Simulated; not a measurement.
# Relaxation around Be on the Si site in SiO₂

Be on the Si site in SiO₂, a crystal with space group P3₁21: charge state −1, in a supercell of 72 atoms whose total spin moment was set to 1 μB. The atoms were relaxed with r²SCAN.

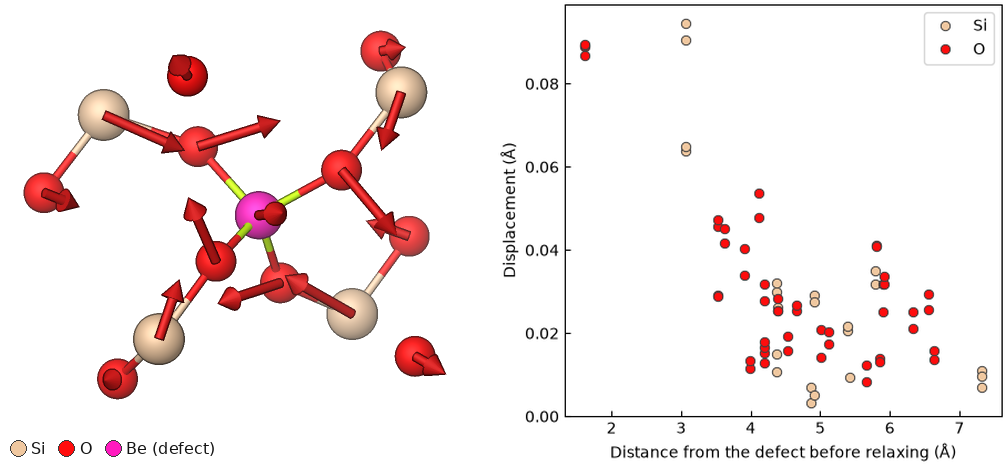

Left: the surroundings of the defect before relaxing, with arrows 16 times as long as the displacements. Right: how far each other atom moves.

The nearest neighbours of the Be atom are four O. Their distance from it stays at 1.61 Å. Most of their motion is sideways. The largest displacement of another atom is 0.09 Å; beyond 4.9 Å, half the shortest distance between a defect and its periodic image, no atom moves by more than 0.05 Å.

Cost of the run (relaxation of atoms, r2SCAN, spin-polarised, BeSi23O48, 72 atoms, charge -1, k-mesh 1×1×1, cutoff 500 eV): 7.6 min of wall time on 4 threads of Arm Neoverse V1, shared host.
